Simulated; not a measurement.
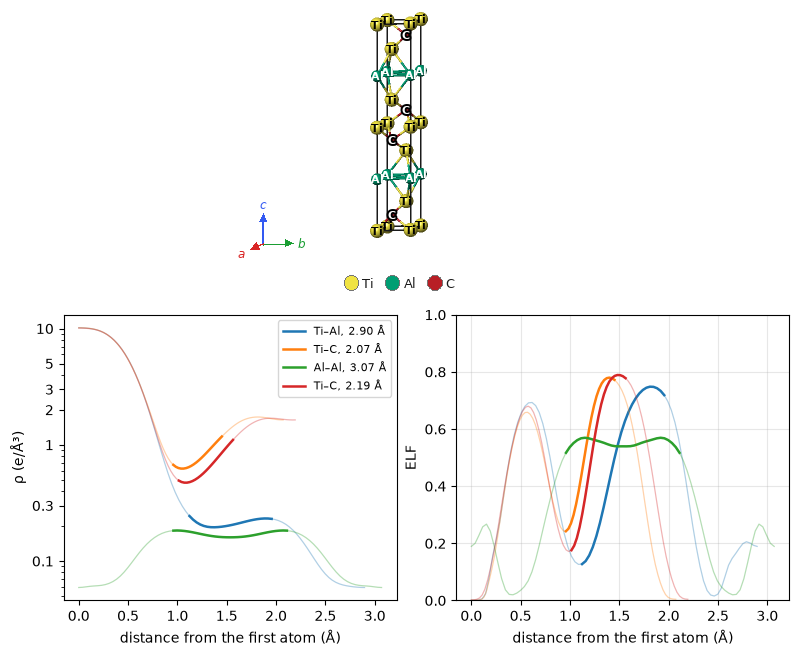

Figure 1: Ti3AlC2. Valence pseudo-density and electron localisation function along straight lines between neighbouring atoms. Thin, pale parts lie inside the atomic spheres. The structure is drawn too.

Space group P6₃/mmc; computed without spin polarisation.

The calculation used DFT r2SCAN, scalar-relativistic, plane waves, PAW.

Core electrons are frozen (PAW), and the valence fields are smoothed inside the atomic spheres.

```cif
data_structure
_symmetry_space_group_name_H-M 'P 1'
_symmetry_Int_Tables_number 1
_cell_length_a 3.0692
_cell_length_b 3.0692
_cell_length_c 18.6328
_cell_angle_alpha 90.000
_cell_angle_beta 90.000
_cell_angle_gamma 120.000
_cell_volume 152.01
loop_
_atom_site_label
_atom_site_type_symbol
_atom_site_fract_x
_atom_site_fract_y
_atom_site_fract_z
_atom_site_occupancy
Ti1 Ti 0.00000 0.00000 0.00000 1
Ti2 Ti 0.00000 0.00000 0.50000 1
Ti3 Ti 0.33333 0.66667 0.12704 1
Ti4 Ti 0.66667 0.33333 0.62704 1
Ti5 Ti 0.33333 0.66667 0.37296 1
Ti6 Ti 0.66667 0.33333 0.87296 1
Al1 Al 0.00000 0.00000 0.25000 1
Al2 Al 0.00000 0.00000 0.75000 1
C1 C 0.33333 0.66667 0.56942 1
C2 C 0.66667 0.33333 0.06942 1
C3 C 0.33333 0.66667 0.93058 1
C4 C 0.66667 0.33333 0.43058 1
```

Question: What can be read from the curves?

Answer: Ti–Al (2.90 Å): ρ is about 0.2 e/Å³ halfway; the ELF is about 0.50 at the midpoint.
Ti–C (2.07 Å): ρ is about 0.62 e/Å³ halfway; the ELF peaks at about 0.80 in the valence shell of C, 0.7 Å from its nucleus, and is about 0.30 at the midpoint.
Al–Al (3.07 Å): ρ is about 0.16 e/Å³ halfway; the ELF is about 0.55 at the midpoint.
Ti–C (2.19 Å): the density is about 0.47 e/Å³ at the midpoint; the ELF peaks at about 0.80 in the valence shell of C, 0.7 Å from its nucleus, and is about 0.25 at the midpoint.

Run time: the r2SCAN cell relaxation behind this (12 atoms in its input) took 7.7 min of wall time on 4 threads of Arm Neoverse N1, with a peak memory of 1.8 GiB. The command was `dft run input.yaml --threads 4 --pin off --max-ram 8192MiB --backend cpu --events-out ev --progress --plain --runs-dir out`. The host was shared with other jobs. The program was a development build.
